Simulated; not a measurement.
# C3H5AlO: single points with varied inputs

How do the results and run time of C3H5AlO respond when the settings are drawn wide?

Program: an electronic-structure code, Gaussian basis. Level of theory: the settings change from run to run. These are calculated values, not measurements.

### 1 The relaxed structure

The structure was relaxed beforehand with PBE0-D4 in a triple-zeta def2 set.

SMILES `C1=[CH][AlH][CH2]O1`, 10 atoms, charge 0, spin multiplicity 1.

Atoms are counted from 1 here; the program's logs count them from 0.

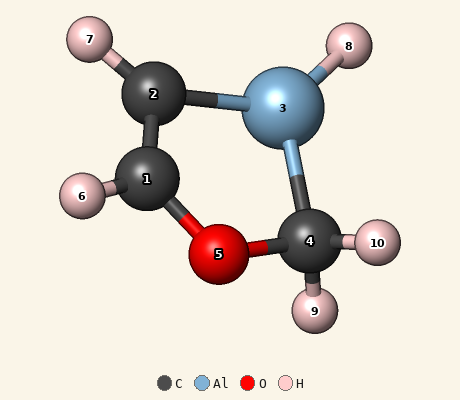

The structure; carbon dark grey, aluminium light blue, oxygen red, hydrogen pink; atoms are numbered from 1 in the order of the file.

Coordinates:

```xyz
10

C    -0.77080    0.37707   -1.00716
C    -0.54127   -0.94949   -0.90085
Al    0.58613   -1.12738    0.61172
C     0.55670    0.83259    0.88393
O    -0.28132    1.31994   -0.18914
H    -1.38559    0.84306   -1.77591
H    -1.00763   -1.58787   -1.63914
H     1.30376   -2.28982    1.40905
H     0.10559    1.18165    1.81839
H     1.51752    1.34895    0.79201
```

### 2 BLYP/cc-pVTZ-DK

This run has charge -1, multiplicity 2, finite nuclei.

in.yaml

```yaml
crystal:
  periodic: [false, false, false]
  atoms:
    - {symbol: C, position_ang: [-0.770795, 0.377067, -1.007158]}
    - {symbol: C, position_ang: [-0.541270, -0.949490, -0.900854]}
    - {symbol: Al, position_ang: [0.586134, -1.127379, 0.611719]}
    - {symbol: C, position_ang: [0.556703, 0.832588, 0.883930]}
    - {symbol: O, position_ang: [-0.281316, 1.319940, -0.189136]}
    - {symbol: H, position_ang: [-1.385595, 0.843059, -1.775905]}
    - {symbol: H, position_ang: [-1.007629, -1.587867, -1.639143]}
    - {symbol: H, position_ang: [1.303760, -2.289818, 1.409047]}
    - {symbol: H, position_ang: [0.105591, 1.181650, 1.818390]}
    - {symbol: H, position_ang: [1.517516, 1.348950, 0.792009]}
basis:
  gaussian: {orbitals: cc-pVTZ-DK, nuclear_model: gaussian}
total_charge: -1
magnetization: {spin_polarized: true, initial_magnetization: 1}
hamiltonian: {xc: {name: BLYP}}
```

On the command line:

```sh
> dft run in.yaml --threads 2 --pin off --events-out ev --progress --plain --max-ram 4352MiB
```

The log of the run:

```text
Functional definition: BLYP
  name "BLYP"
  cite "Becke, Phys. Rev. A 38, 3098 (1988) doi:10.1103/PhysRevA.38.3098"
  cite "Lee, Yang & Parr, Phys. Rev. B 37, 785 (1988) doi:10.1103/PhysRevB.37.785"
  parameter beta = 0.0042
  parameter a = 0.04918
  parameter b = 0.132
  parameter c = 0.2533
  parameter d = 0.349
  exchange = b88_x(beta = beta)
  correlation = lyp_c(a = a, b = b, c = c, d = d)
1232 factors; their error is unknown
mean field evaluation 1: about -11838.1351 eV, gradient 4.9e1 eV
mean field evaluation 2: about -11793.9581 eV, gradient 9.1e1 eV
mean field evaluation 4: about -11848.2224 eV, gradient 1.7e1 eV
mean field evaluation 8: about -11849.7886 eV, gradient 1.2e-1 eV
mean field evaluation 16: about -11849.7657 eV, gradient 4.6e-3 eV
mean field evaluation 32: about -11849.4456 eV, gradient 5.6e0 eV
mean field -11849.76565093 eV, -435.4708556120 hartree, gradient 3.4e-5 eV, S^2 0.754784; 2 other end points of the search recorded, 0 dependent functions left out
reference -11849.76603254 eV, -435.4708696361 hartree; 23, 22 occupied and 201, 202 virtual orbitals, 1232 factors
Total energy: -11849.76603254 eV, -435.4708696361 hartree
Relativity: scalar
```

Wall time 9 s (2 threads of Arm Neoverse V1, shared host); peak memory 0.4 GiB.

⟨S²⟩ 0.755.

### 3 revPBE0/ANO-RCC-VTZP

Set apart from the defaults: charge -1, multiplicity 2, the search for lower states set to full.

Changes to in.yaml since step 2:

```diff
@@ -14,5 +14,7 @@
 basis:
-  gaussian: {orbitals: cc-pVTZ-DK, nuclear_model: gaussian}
+  gaussian: {orbitals: ANO-RCC-VTZP}
 total_charge: -1
 magnetization: {spin_polarized: true, initial_magnetization: 1}
-hamiltonian: {xc: {name: BLYP}}
+hamiltonian: {xc: {name: revPBE0}}
+scf: {lower_state_search: full}
+output: {forces: true}
```

Launched as before.

The log of the run (excerpt; [...] marks lines left out):

```text
Functional definition: revPBE0
  name "revPBE0"
  cite "Zhang & Yang, Phys. Rev. Lett. 80, 890 (1998) doi:10.1103/PhysRevLett.80.890"
  cite "Adamo & Barone, J. Chem. Phys. 110, 6158 (1999) doi:10.1063/1.478522"
  cite "Perdew, Burke & Ernzerhof, Phys. Rev. Lett. 77, 3865 (1996) doi:10.1103/PhysRevLett.77.3865"
[...]
1555 factors; their error is unknown
[...]
mean field -11848.18158440 eV, -435.4126422409 hartree, gradient 1.4e-5 eV, S^2 0.765153; 11 other end points of the search recorded, 0 dependent functions left out
[...]
reference -11848.18165891 eV, -435.4126449789 hartree; 23, 22 occupied and 201, 202 virtual orbitals, 1555 factors
Total energy: -11848.18165891 eV, -435.4126449789 hartree
Relativity: scalar
Atom 0 at    -0.770795     0.377067    -1.007158 Å, force    -0.701433    -0.827404    -1.084515 eV/Å
Atom 1 at    -0.541270    -0.949490    -0.900854 Å, force    -0.276318     0.277392    -0.333170 eV/Å
Atom 2 at     0.586134    -1.127379     0.611719 Å, force     0.449026    -0.866889     0.466279 eV/Å
Atom 3 at     0.556703     0.832588     0.883930 Å, force     0.260202     0.465361     0.442730 eV/Å
Atom 4 at    -0.281316     1.319940    -0.189136 Å, force     0.226595     0.980698     0.458479 eV/Å
Atom 5 at    -1.385595     0.843059    -1.775905 Å, force    -0.060252     0.051485    -0.074842 eV/Å
Atom 6 at    -1.007629    -1.587867    -1.639143 Å, force    -0.071482    -0.011865    -0.101163 eV/Å
Atom 7 at     1.303760    -2.289818     1.409047 Å, force     0.158316    -0.238795     0.181298 eV/Å
Atom 8 at     0.105591     1.181650     1.818390 Å, force    -0.016343     0.084256     0.040648 eV/Å
Atom 9 at     1.517516     1.348950     0.792009 Å, force     0.031688     0.085761     0.004256 eV/Å
Dipole moment:    -0.302885     0.655070    -0.307114 e Å
```

Wall time 66 s (2 threads of Arm Neoverse V1, shared host); peak memory 1.3 GiB.

Largest force 1.534 eV/Å, ⟨S²⟩ 0.765.

### 4 MP2/6-31++G**

Options: coordinates scaled by 1.12.

in.yaml

```yaml
crystal:
  periodic: [false, false, false]
  atoms:
    - {symbol: C, position_ang: [-0.863291, 0.422315, -1.128018]}
    - {symbol: C, position_ang: [-0.606222, -1.063429, -1.008956]}
    - {symbol: Al, position_ang: [0.656470, -1.262665, 0.685126]}
    - {symbol: C, position_ang: [0.623507, 0.932498, 0.990001]}
    - {symbol: O, position_ang: [-0.315074, 1.478333, -0.211832]}
    - {symbol: H, position_ang: [-1.551866, 0.944226, -1.989014]}
    - {symbol: H, position_ang: [-1.128544, -1.778411, -1.835840]}
    - {symbol: H, position_ang: [1.460211, -2.564596, 1.578133]}
    - {symbol: H, position_ang: [0.118262, 1.323448, 2.036597]}
    - {symbol: H, position_ang: [1.699618, 1.510824, 0.887050]}
basis:
  gaussian: {orbitals: "6-31++G**"}
hamiltonian: {xc: {name: HF}}
correlation: {method: mp2}
```

Same command.

The log of the run:

```text
Functional definition: HF
  name "HF"
  cite "Fock, Z. Phys. 61, 126 (1930) doi:10.1007/BF01340294"
  parent pbe
  exchange = exact_x
  correlation = 0
1142 factors; integrals over basis functions are off by at most 1.0e-3 eV
mean field evaluation 1: about -11781.4880 eV, gradient 3.5e1 eV
mean field evaluation 2: about -11781.5627 eV, gradient 3.5e1 eV
mean field evaluation 4: about -11785.4540 eV, gradient 5.1e0 eV
mean field evaluation 8: about -11785.5516 eV, gradient 4.4e-1 eV
mean field -11785.55266718 eV, -433.1110719843 hartree, gradient 8.8e-7 eV, S^2 0.000000; 0 other end points of the search recorded, 0 dependent functions left out; unrestricted orbitals would lower it
mean field evaluation 16: about -11785.4763 eV, gradient 4.4e0 eV
9 core orbitals not correlated: weight in the atoms' cores, before any rotation towards them, 1.000 or more for the frozen orbitals, at most 0.000 for the correlated occupied ones
reference -11785.55266718 eV, -433.1110719843 hartree; 13, 13 occupied and 107, 107 virtual orbitals, 1142 factors
second order -18.42372396 eV of doubles, -0.00000000 eV of singles
Total energy: -11803.97639114 eV, -433.7881313517 hartree
```

Run time: 1.6 s. Hardware: 2 threads of Arm Neoverse V1, shared host.

### 5 B3LYP5/def2-SVP

Options: charge +1, multiplicity 2, atoms shaken by 0.15 Å, high accuracy, the search for lower states set to light.

in.yaml

```yaml
crystal:
  periodic: [false, false, false]
  atoms:
    - {symbol: C, position_ang: [-0.775672, 0.206172, -1.090476]}
    - {symbol: C, position_ang: [-0.401556, -1.059356, -0.711458]}
    - {symbol: Al, position_ang: [0.604725, -1.141094, 0.463674]}
    - {symbol: C, position_ang: [0.577924, 1.023990, 1.171897]}
    - {symbol: O, position_ang: [-0.143857, 0.911496, -0.305913]}
    - {symbol: H, position_ang: [-1.470433, 0.615611, -2.010547]}
    - {symbol: H, position_ang: [-0.892955, -1.664396, -1.535915]}
    - {symbol: H, position_ang: [1.300990, -2.375969, 1.625847]}
    - {symbol: H, position_ang: [-0.009546, 1.300537, 1.959674]}
    - {symbol: H, position_ang: [1.684037, 1.169864, 0.761872]}
basis:
  gaussian: {orbitals: def2-SVP}
total_charge: 1
magnetization: {spin_polarized: true, initial_magnetization: 1}
hamiltonian: {xc: {name: B3LYP5}}
accuracy: high
scf: {lower_state_search: light}
output: {forces: true}
```

Launched as before.

The log of the run (excerpt; [...] marks lines left out):

```text
Functional definition: B3LYP5
  name "B3LYP5"
  cite "Stephens, Devlin, Chabalowski & Frisch, J. Phys. Chem. 98, 11623 (1994) doi:10.1021/j100096a001"
  cite "Becke, Phys. Rev. A 38, 3098 (1988) doi:10.1103/PhysRevA.38.3098"
  cite "Lee, Yang & Parr, Phys. Rev. B 37, 785 (1988) doi:10.1103/PhysRevB.37.785"
  cite "Vosko, Wilk & Nusair, Can. J. Phys. 58, 1200 (1980) doi:10.1139/p80-159"
[...]
2346 factors; integrals over basis functions are off by at most 3.9e-9 eV
[...]
mean field -11810.54719147 eV, -434.0296038101 hartree, gradient 5.9e-8 eV, S^2 0.760226; 3 other end points of the search recorded, 0 dependent functions left out
[...]
reference -11810.54723358 eV, -434.0296053577 hartree; 22, 21 occupied and 77, 78 virtual orbitals, 2346 factors
Total energy: -11810.54723358 eV, -434.0296053577 hartree
Atom 0 at    -0.775672     0.206172    -1.090476 Å, force    -2.280905    -3.641550    -1.930632 eV/Å
Atom 1 at    -0.401556    -1.059356    -0.711458 Å, force   -11.294818    -2.339841   -14.161715 eV/Å
Atom 2 at     0.604725    -1.141094     0.463674 Å, force     8.935529    -3.211843    12.198946 eV/Å
Atom 3 at     0.577924     1.023990     1.171897 Å, force     3.358669    -3.436093    -7.610791 eV/Å
Atom 4 at    -0.143857     0.911496    -0.305913 Å, force     3.508810    10.348952     5.356996 eV/Å
Atom 5 at    -1.470433     0.615611    -2.010547 Å, force     1.829042    -0.627522     2.317195 eV/Å
Atom 6 at    -0.892955    -1.664396    -1.535915 Å, force     0.863394    -0.759399     1.255064 eV/Å
Atom 7 at     1.300990    -2.375969     1.625847 Å, force    -0.493342     1.698959    -1.333037 eV/Å
Atom 8 at    -0.009546     1.300537     1.959674 Å, force    -2.083670     1.255633     2.276801 eV/Å
Atom 9 at     1.684037     1.169864     0.761872 Å, force    -2.342710     0.712705     1.631173 eV/Å
Dipole moment:     0.150553     0.308700     0.126636 e Å
```

Wall time 19 s (2 threads of Arm Neoverse V1, shared host); peak memory 0.56 GiB.

Largest force 18.265 eV/Å, ⟨S²⟩ 0.760.

[end of part 1 of 2]
